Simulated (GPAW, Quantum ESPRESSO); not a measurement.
The O K edge of atom 2 in PbO2 (Fm-3m), with 4 Pb at 2.34 Å (tetrahedral, site symmetry -43m), was computed in 2 ways: excited-electron core hole (neutral cell) and no core hole. Program and functional: Quantum ESPRESSO XSpectra, LDA, without spin-orbit coupling, Lorentzian half width 0.3 eV up to 4 eV, rising linearly to 2.5 eV at 25 eV; cells of 3 and 12 atoms (the run without a hole in the smaller).

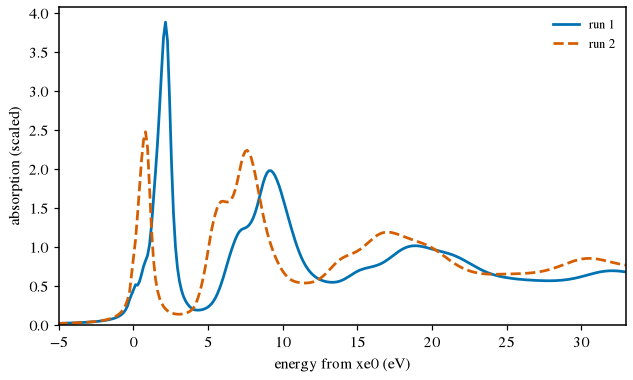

Each run is counted from its own lowest empty level or Fermi level and scaled to a mean of 1 over its first 20 eV.

Q: Which run is which?

Run 1: no core hole (area from −2 to 6 eV 6.4, main maxima 2.1 eV (3.88), 9.1 eV (1.98) and 18.8 eV (1.02)). Run 2: excited-electron core hole (neutral cell) (area from −2 to 6 eV 5.3, main maxima 0.8 eV (2.48), 7.6 eV (2.24) and 17.0 eV (1.19)). With each curve scaled to its own mean, the area from −2 to 6 eV with the hole is 5.3 against 6.4, and the centre of weight from −1 to 20 eV moves by +0.7 eV (first and strongest maxima below 20 eV: 2.1 eV (3.88), 9.1 eV (1.98) and 18.8 eV (1.02) without the hole, 0.8 eV (2.48), 7.6 eV (2.24) and 17.0 eV (1.19) with it): the near-edge weight falls against the higher-lying part.

Wall times in the study that this comes from, which may hold more runs than are used here (LDA, PbO2, cutoff 50 Ry), on shared hosts:

| program | run | atoms | k-mesh | core hole | hardware | wall time |
| --- | --- | --- | --- | --- | --- | --- |
| Quantum ESPRESSO's pw.x | SCF | 3 | 9×9×9 | – | 4 MPI ranks of Arm Neoverse V2 | 9.5 s |
| Quantum ESPRESSO's xspectra.x | a stored spectrum broadened anew | 3 | 9×9×9 | – | 1 thread of Arm Neoverse V2 | 6.1 s |
| Quantum ESPRESSO's pw.x | SCF | 12 | 5×5×5 | XCH | 4 MPI ranks of Arm Neoverse V2 | 36 s |
| Quantum ESPRESSO's xspectra.x | a stored spectrum broadened anew | 12 | 6×6×6 | XCH | 1 thread of Arm Neoverse V2 | 2.5 s |

Each time is that of one step. Some steps read the files of earlier runs, which need not all be listed here.

[Hosts, paths, dates, database ids (printed as entryN), source tags and the programs' standing remarks are cut or masked in the printed files.]

[Lists of maxima count a maximum above −3 eV only where it reaches 4 % of the highest in the window and stands out from its surroundings by 2 % of it (1.5 % where it reaches 55 %); shoulders and weaker maxima are passed over, and of the rest the first, up to two pre-edge ones and the few strongest are named.]

[This study's Quantum ESPRESSO runs used version 7.5.]
